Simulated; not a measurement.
## Magnetic state of FeGe from several starts

Aim: find out whether FeGe carries moments, and which collinear order costs least.

Program: an electronic-structure code. Level of theory: PBEsol; plane-wave spin-polarised DFT, collinear, default PAW files, self-consistent single point. Results are calculated unless marked as measured.

## 1. The starting structure

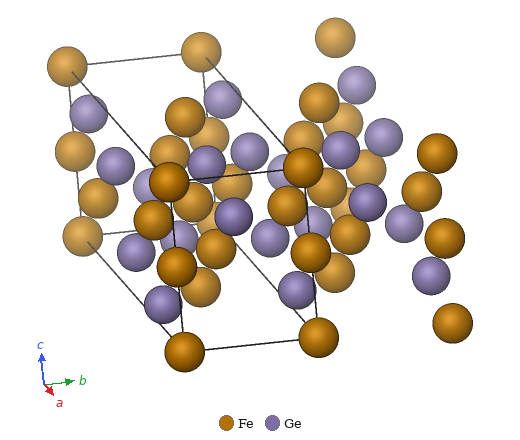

Start, viewed slightly off an axis; iron orange, germanium purple. 1×2×1 cells are drawn. This picture shows the conventional cell, with its axes. Some periodic images of atoms are drawn too.

## 2. Run 1 (ferro ++++)

The first start has every moment pointing the same way.

Contents of input.yaml:

```yaml
crystal:
  lattice:
    - [5.8235100157, -1.9831577966, 0.0]
    - [5.8235100157, 1.9831577966, 0.0]
    - [-1.1951642388, 0.0, 4.746852323]
  atoms:
    - { symbol: Fe, position: [0.0, 0.0, 0.0], spin: 2.8 }
    - { symbol: Fe, position: [0.0, 0.0, 0.5], spin: 2.8 }
    - { symbol: Fe, position: [0.794095, 0.794095, 0.6356799], spin: 2.8 }
    - { symbol: Fe, position: [0.205905, 0.205905, 0.3643201], spin: 2.8 }
    - { symbol: Ge, position: [0.18771449, 0.18771449, 0.84894649] }
    - { symbol: Ge, position: [0.81228551, 0.81228551, 0.15105351] }
    - { symbol: Ge, position: [0.4312626, 0.4312626, 0.70739062] }
    - { symbol: Ge, position: [0.5687374, 0.5687374, 0.29260938] }
magnetization:
  spin_polarized: true
kpoints:
  mp_grid: { grid: [10, 10, 8] }
hamiltonian:
  xc: pbesol
scf:
  occupations: { method: fermi_dirac, width: 0.15 }
  lower_state_search: "off"
checkpoint:
  write: ground.run
  compress: false
  write_wavefunctions: false
  write_every: 100000
output:
  write_density: true
  write_potential: true
  elf: true
  volumetric_format: npy
```

Run with:

```bash
$ dft run input.yaml --threads 4 --pin off --max-ram 8192MiB --backend cpu --events-out ev --progress --plain --runs-dir out
```

Numbers of over 12 decimals in the logs are rounded to 6 here.

The program printed:

```text
band count auto-derived: 80 (N_el = 120.0; filled up to band 60; 79 by the electrons, moments and atoms)
Engine: dft, aarch64-unknown-linux-gnu
Pseudopotentials: kind: paw
Pseudopotential: Fe, paw, valence charge 16, recommended cutoff 420 eV (normal), Fe.paw
Pseudopotential: Ge, paw, valence charge 14, recommended cutoff 420 eV (normal), Ge.paw
Functional definition: PBEsol
  exchange = pbesol_x
  correlation = pbesol_c
Crystal: 8 atoms, lattice volume = 109.642 Å³
Basis set: ecut = 420 eV, 2169 PW (Γ)
Bands: 80, of which v1, the nominal top of the filled ones, is band 60 counted from 1 (59 counted from 0)
Symmetry: 4 space group operations
Space group: C2/m (ITA 12), of the structure as read, at distance tolerance 4.8e-5 Å
Magnetic group: BNS 12.58 (UNI 65), of the structure as read, at distance tolerance 4.8e-5 Å
k-points: 227 of 800
Non-local potential: Fe, projectors of the file, l = 0: 3, l = 1: 2, l = 2: 3, l = 3: 1
Non-local potential: Ge, projectors of the file, l = 0: 2, l = 1: 2, l = 2: 3, l = 3: 1
PAW form: soft (Blöchl's): semilocal exchange-correlation on the pseudo side does not see the compensation charge
PAW frozen core: Fe, regenerated for the run's functional, and the local potential with it (the file was generated under x = pbe(κ = 0.804, μ = 0.219515), c = pbe(β = 0.066725))
PAW frozen core: Ge, regenerated for the run's functional, and the local potential with it (the file was generated under x = pbe(κ = 0.804, μ = 0.219515), c = pbe(β = 0.066725))
PAW one-centre angular grid: Fe, 590 points (default); XC on 64 Gauss nodes
PAW one-centre angular grid: Ge, 590 points (default); XC on 64 Gauss nodes
Initial density: superposition of atomic densities (chi_scale 0.1, normalization cell)
Starting moments: Σ|m| = 11.2 μB on 4 of 8 sites
Initial wavefunctions: pseudopotential atomic-orbital guess
Functional: x = pbesol(κ = 0.804, μ = 0.123457), c = pbesol(β = 0.046)
SCF iter   1: F=—  HF=-34812.738575 eV  |F-HF|=—  |Δ(HF+E_count)|=         —  Δρ=9.09e-2 (↑3.96e-2 ↓9.09e-2)  dr2=1.45e1  dr2_m=3.39e0  M=6.928 μB ∫|m|=7.735 μB  β_m=0.30  ethr=3.10e-3  ⟨swp⟩=5.3  Hψ=118298  notcnv=0  defer=320
preconditioner: auto → Kerker (q_TF=auto, 2.770 Å⁻¹)  [metal: Δε(μ)=0.001 eV  Ē_g=17.425 eV  σ=0.150 eV  W_gap=0.00  n_scr=36 (ndim 8)  ℏωp=33.3 eV  f_vac=0.000  D(μ)=6.00/eV (n_scr^D=50)]
spin=Collinear: Kerker preconditioning applied to the charge; magnetization (m = ρ↑ − ρ↓) channel mixes plain (no charge-response kernel on spin).
SCF iter   2: F=—  HF=-34811.714589 eV  |F-HF|=—  |Δ(HF+E_count)|=    1.02e0  Δρ=5.68e-2 (↑5.68e-2 ↓4.29e-2)  dr2=5.22e0  dr2_m=1.56e0  M=7.090 μB ∫|m|=7.904 μB  β_m=0.30  ethr=3.10e-3  ⟨swp⟩=2.3  Hψ=53940  notcnv=0  defer=2302
SCF iter   3: F=—  HF=-34811.630751 eV  |F-HF|=—  |Δ(HF+E_count)|=   8.38e-2  Δρ=5.64e-2 (↑4.32e-2 ↓5.64e-2)  dr2=8.05e0  dr2_m=1.31e0  M=6.754 μB ∫|m|=7.666 μB  β_m=0.30  ethr=3.10e-3  ⟨swp⟩=2.0  Hψ=47122  notcnv=0  defer=2197
SCF iter   4: F=—  HF=-34811.177273 eV  |F-HF|=—  |Δ(HF+E_count)|=   4.53e-1  Δρ=3.36e-2 (↑3.10e-2 ↓3.36e-2)  dr2=2.78e0  dr2_m=5.86e-1  M=6.713 μB ∫|m|=7.598 μB  β_m=0.30  ethr=3.10e-3  ⟨swp⟩=2.0  Hψ=43926  notcnv=0  defer=2100
SCF iter   5: F=—  HF=-34810.884612 eV  |F-HF|=—  |Δ(HF+E_count)|=   2.93e-1  Δρ=2.91e-2 (↑2.20e-2 ↓2.91e-2)  dr2=1.92e0  dr2_m=2.90e-1  M=6.746 μB ∫|m|=7.652 μB  β_m=0.30  ethr=2.32e-3  ⟨swp⟩=2.0  Hψ=48577  notcnv=0  defer=2114
SCF iter   6: F=—  HF=-34810.844377 eV  |F-HF|=—  |Δ(HF+E_count)|=   4.02e-2  Δρ=1.41e-2 (↑1.41e-2 ↓1.24e-2)  dr2=7.01e-2  dr2_m=1.61e-1  M=6.663 μB ∫|m|=7.578 μB  β_m=0.30  ethr=1.60e-3  ⟨swp⟩=2.1  Hψ=42610  notcnv=0  defer=2039
SCF iter   7: F=—  HF=-34810.847258 eV  |F-HF|=—  |Δ(HF+E_count)|=   2.88e-3  Δρ=1.35e-2 (↑1.01e-2 ↓1.35e-2)  dr2=3.76e-2  dr2_m=1.37e-1  M=6.516 μB ∫|m|=7.442 μB  β_m=0.30  ethr=5.85e-5  ⟨swp⟩=2.1  Hψ=50471  notcnv=0  defer=2032
SCF iter   8: F=—  HF=-34810.857507 eV  |F-HF|=—  |Δ(HF+E_count)|=   1.02e-2  Δρ=1.04e-2 (↑9.48e-3 ↓1.04e-2)  dr2=3.77e-3  dr2_m=9.85e-2  M=6.444 μB ∫|m|=7.370 μB  β_m=0.30  ethr=3.13e-5  ⟨swp⟩=2.2  Hψ=47955  notcnv=0  defer=2015
SCF iter   9: F=—  HF=-34810.866059 eV  |F-HF|=—  |Δ(HF+E_count)|=   8.55e-3  Δρ=9.54e-3 (↑8.25e-3 ↓9.54e-3)  dr2=5.22e-3  dr2_m=7.88e-2  M=6.359 μB ∫|m|=7.284 μB  β_m=0.30  ethr=3.14e-6  ⟨swp⟩=2.0  Hψ=49556  notcnv=0  defer=2001
SCF iter  10: F=—  HF=-34810.873219 eV  |F-HF|=—  |Δ(HF+E_count)|=   7.16e-3  Δρ=7.72e-3 (↑7.72e-3 ↓7.61e-3)  dr2=6.56e-4  dr2_m=5.88e-2  M=6.297 μB ∫|m|=7.216 μB  β_m=0.30  ethr=3.14e-6  ⟨swp⟩=2.2  Hψ=56842  notcnv=0  defer=1996
[...]
spin-set hold released at iteration 14 (site moments contracting): the magnetisation degrees of freedom join the quasi-Newton model from the next iteration; the mixer history was flushed
[...]
SCF iter  20: F=—  HF=-34810.900225 eV  |F-HF|=—  |Δ(HF+E_count)|=   3.99e-5  Δρ=6.28e-4 (↑2.17e-4 ↓6.28e-4)  dr2=3.83e-4  dr2_m=1.61e-4  M=5.745 μB ∫|m|=6.560 μB  β_m=0.72  ethr=2.50e-7  ⟨swp⟩=2.0  Hψ=43290  notcnv=0  defer=1990
SCF iter  21: F=—  HF=-34810.900263 eV  |F-HF|=—  |Δ(HF+E_count)|=   3.74e-5  Δρ=3.82e-4 (↑8.28e-5 ↓3.82e-4)  dr2=1.65e-4  dr2_m=4.60e-5  M=5.744 μB ∫|m|=6.555 μB  β_m=0.86  ethr=2.50e-7  ⟨swp⟩=1.7  Hψ=37052  notcnv=0  defer=1990
SCF iter  22: F=—  HF=-34810.900271 eV  |F-HF|=—  |Δ(HF+E_count)|=   8.75e-6  Δρ=2.45e-4 (↑5.03e-5 ↓2.45e-4)  dr2=1.03e-4  dr2_m=1.12e-5  M=5.742 μB ∫|m|=6.553 μB  β_m=0.93  ethr=1.37e-7  ⟨swp⟩=1.3  Hψ=34751  notcnv=0  defer=1990
SCF iter  23: F=—  HF=-34810.900267 eV  |F-HF|=—  |Δ(HF+E_count)|=   4.14e-6  Δρ=7.34e-5 (↑2.87e-5 ↓7.34e-5)  dr2=1.11e-5  dr2_m=7.81e-7  M=5.742 μB ∫|m|=6.554 μB  β_m=0.96  ethr=8.62e-8  ⟨swp⟩=1.2  Hψ=34575  notcnv=0  defer=1990
SCF iter  24: F=—  HF=-34810.900340 eV  |F-HF|=—  |Δ(HF+E_count)|=   7.26e-5  Δρ=2.44e-5 (↑1.63e-5 ↓2.44e-5)  dr2=1.57e-6  dr2_m=5.42e-8  M=5.742 μB ∫|m|=6.554 μB  β_m=0.86  ethr=9.26e-9  ⟨swp⟩=1.9  Hψ=47265  notcnv=0  defer=1990
SCF iter  25: F=—  HF=-34810.900340 eV  |F-HF|=—  |Δ(HF+E_count)|=   2.14e-7  Δρ=2.14e-5 (↑9.35e-6 ↓2.14e-5)  dr2=1.36e-6  dr2_m=4.41e-8  M=5.742 μB ∫|m|=6.554 μB  β_m=0.93  ethr=1.30e-9  ⟨swp⟩=2.2  Hψ=49655  notcnv=0  defer=1990
SCF iter  26: F=—  HF=-34810.900340 eV  |F-HF|=—  |Δ(HF+E_count)|=   2.30e-8  Δρ=1.42e-5 (↑7.33e-6 ↓1.42e-5)  dr2=5.05e-7  dr2_m=2.41e-8  M=5.742 μB ∫|m|=6.554 μB  β_m=0.82  ethr=1.13e-9  ⟨swp⟩=1.0  Hψ=34315  notcnv=0  defer=1990
SCF iter  27: F=—  HF=-34810.900340 eV  |F-HF|=—  |Δ(HF+E_count)|=   2.08e-8  Δρ=6.62e-6 (↑2.04e-6 ↓6.62e-6)  dr2=1.06e-7  dr2_m=6.64e-9  M=5.742 μB ∫|m|=6.554 μB  β_m=0.91  ethr=4.21e-10  ⟨swp⟩=1.0  Hψ=34316  notcnv=0  defer=1990
SCF iter  28: F=—  HF=-34810.900340 eV  |F-HF|=—  |Δ(HF+E_count)|=   3.10e-9  Δρ=6.98e-6 (↑4.50e-6 ↓6.98e-6)  dr2=1.65e-7  dr2_m=2.26e-9  M=5.742 μB ∫|m|=6.554 μB  β_m=0.63  ethr=8.33e-11  ⟨swp⟩=8.4  Hψ=99288  notcnv=0
SCF iter  29: F=-34810.900340 eV  HF=-34810.900340 eV  |F-HF|=5.38e-8  |Δ(HF+E_count)|=   4.32e-9  Δρ=3.80e-6 (↑2.62e-6 ↓3.80e-6)  dr2=5.37e-8  dr2_m=5.44e-10  M=5.742 μB ∫|m|=6.554 μB  ethr=8.33e-11  ⟨swp⟩=1.0  Hψ=72451  notcnv=0
SCF 1 converged in 29 iterations: F = -34810.900340 eV  dr2 = 5.37e-8
  greatest PAW one-centre occupation: 1.002 electrons in one spin orbital (limit 2), on the Fe atom at site 3 (counted from 0), in its partial waves of l = 1
SCF converged after 29 iterations
Magnetization: 5.7419 μB (62.8710 up, 57.1290 down)
Absolute magnetization: 6.5575 μB (∫|ρ↑−ρ↓|, with the PAW one-centre terms)
Spin contamination: 0.1649 ħ² per cell (⟨S²⟩ above its minimum at these occupations)
Per-site moments (μB) at R_I (Å): [(1.399183, 1.009594), (1.167513, 0.999745), (1.720583, 1.003475), (1.720583, 1.003475), (-0.046627, 0.999745), (-0.046627, 0.999745), (-0.045593, 1.010525), (-0.045593, 1.010525)]
Free energy (F): -34810.900340 eV
Harris-Foulkes:  -34810.900340 eV  (|F-HF|=5.38e-8)
Internal energy: -34810.426470 eV  (E = F + TS)
E sigma→0 (E₀):  -34810.663405 eV
Entropy (-TS):   -0.473870 eV (-59.234 meV/atom)
Fermi energy:    15.489828 eV
--- Per-component energies (eV) ---
  E_band       = -1261.207082
  E_kinetic    = 1866.171047
  E_local      = -17729.050372  (includes V_loc(G=0)·N_el)
  E_nonlocal   = 2559.476076
  E_hartree    = 7680.554898
  E_xc         = -773.679185
  E_vxc        = -871.928792  (∫ρ·V_xc dr)
  E_paw        = -13258.467058  (= ΣΔE_a)
  E_vpaw       = -2446.986276  (= ΣTr[D̂ρ^β])
  E_aug_tail   = 0.004597  (compensation charges beyond the density's cutoff)
  E_ewald      = -15159.825026
  E_core_change = 4.388552  (= ΣΔE_core)
  E_smearing   = -0.473870  (= −TS)
  E_closure    = -0.000000  (closes the sum)
  Σ components = -34810.900340   (vs F -34810.900340, Δ=0.00e0)
--- Band table (eV; the first three rows and the last of 454) ---
  k-point 0 ↑: bands = [... 56 lower, 14.1175, 14.1897, 14.5626, 14.5918, 15.1175, 15.5543, 15.7256, 15.7282, ... 16 higher]
  k-point 1 ↑: bands = [... 56 lower, 14.1403, 14.3539, 14.4705, 14.7280, 15.0863, 15.5357, 15.8661, 15.9987, ... 16 higher]
  k-point 2 ↑: bands = [... 56 lower, 14.0821, 14.3655, 14.4101, 14.9687, 14.9885, 15.6820, 15.8002, 16.2136, ... 16 higher]
  k-point 226 ↓: bands = [... 56 lower, 15.3356, 15.5528, 15.6905, 16.2366, 16.6625, 16.8760, 16.9545, 17.3452, ... 16 higher]
```

Run time: 2.5 min. Hardware: 4 threads of Arm Neoverse V1, shared host; peak memory 2.4 GiB; 9.8 min of CPU time.

The column dr2 measures how far the density is from self-consistency, as an energy; F and HF (Harris–Foulkes) agree once it is small.

Site moment by atom:

```csv
atom,site moment (μB)
Fe1,1.40
Fe2,1.17
Fe3,1.72
Fe4,1.72
Ge5,-0.05
Ge6,-0.05
Ge7,-0.05
Ge8,-0.05
```

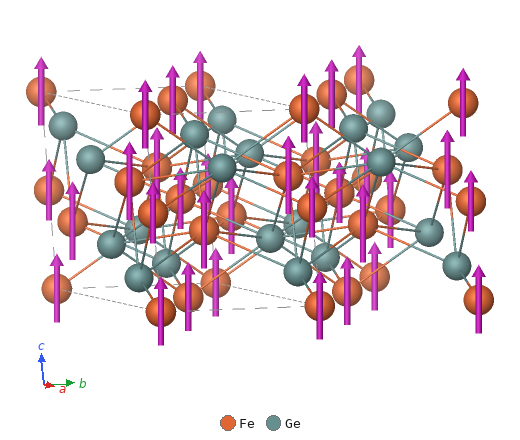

Site moment as arrows, the longest 1.72 μB. Up and down stand for the sign. Arrows give size and sign along the axis of quantisation, drawn up and down the page. 1×2×1 conventional cells are drawn. Some periodic images of atoms are drawn too.

The run ends ferromagnetic, with moments up to 1.72 μB.

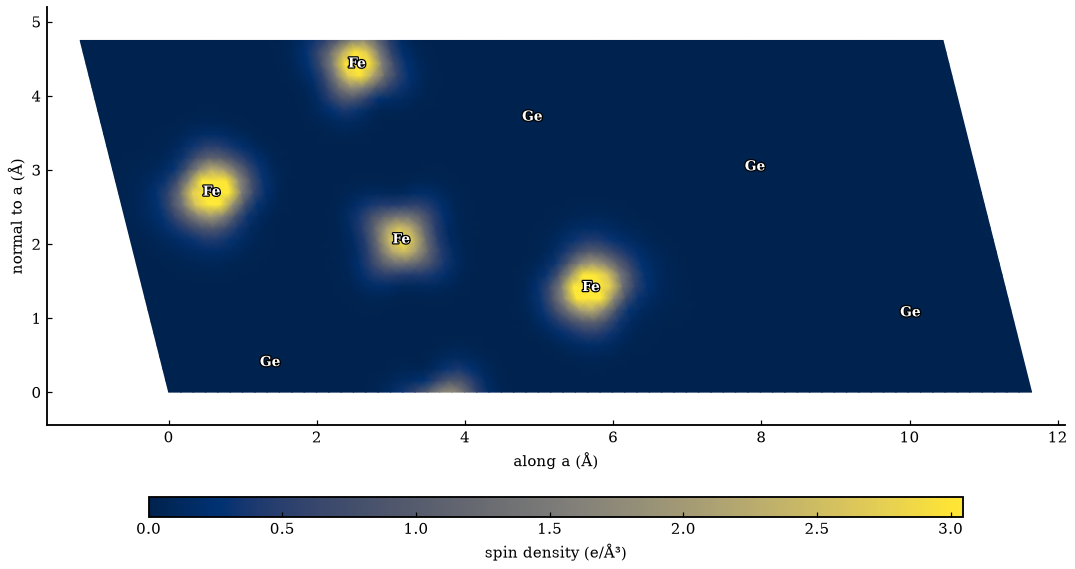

Spin density in the ac plane of the conventional cell at fractional y = 0.000, with atoms of Fe and Ge within 0.2 Å of it. The map starts off the cell's origin, so that atoms lie inside it.

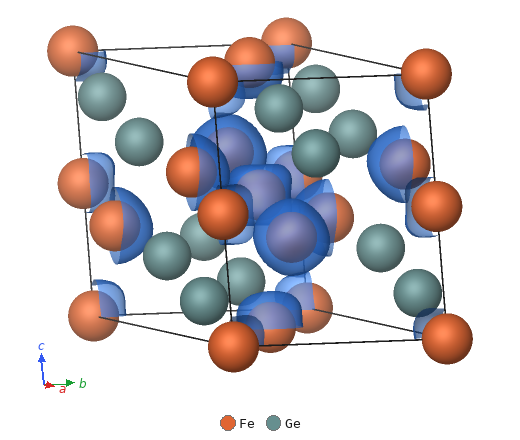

Surface of spin density = 0.31 e/Å³, which holds about 70 % of the integral of its size.

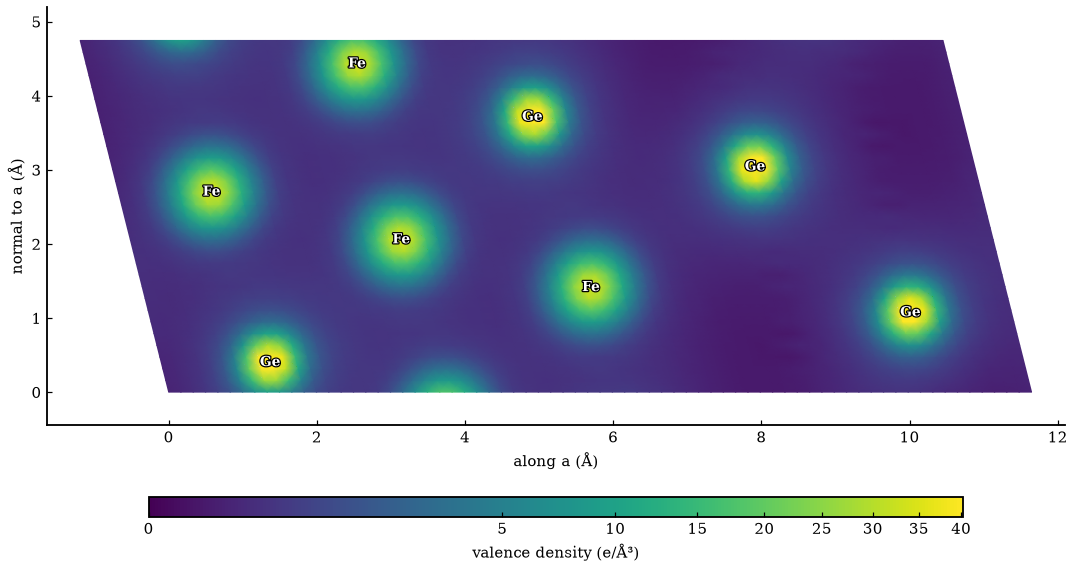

Valence density in the ac plane of the conventional cell at fractional y = 0.000, with atoms of Fe and Ge within 0.2 Å of it. It is the smooth field of the valence electrons, not physical close to the nuclei. The map starts off the cell's origin, so that atoms lie inside it. The colour scale is stretched toward low values.

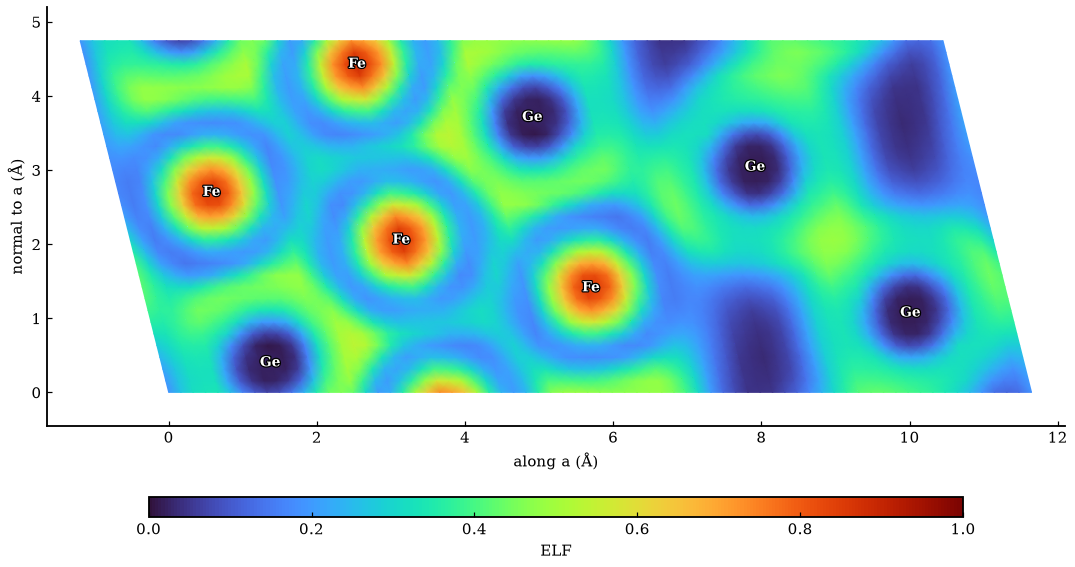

ELF in the ac plane of the conventional cell at fractional y = 0.000, with atoms of Fe and Ge within 0.2 Å of it. It is the smooth field of the valence electrons, not physical close to the nuclei. The map starts off the cell's origin, so that atoms lie inside it.

(Continued in part 2 of 2.)

[Logs and program files are shortened in this print: banners, set-up blocks, solver, clock and traceback lines can be left out without a mark of their own.]

[Logs are printed without paths, hosts, clocks, repeated set-up lines and the standing remarks that a program may print on its own settings, such as how far it seeks lower states.]

[Hosts, paths, dates, database ids (printed as entryN), source tags and the programs' standing remarks are cut or masked in the printed files.]

[Where a cell is said to come from a database of computed structures, the database is the Materials Project.]
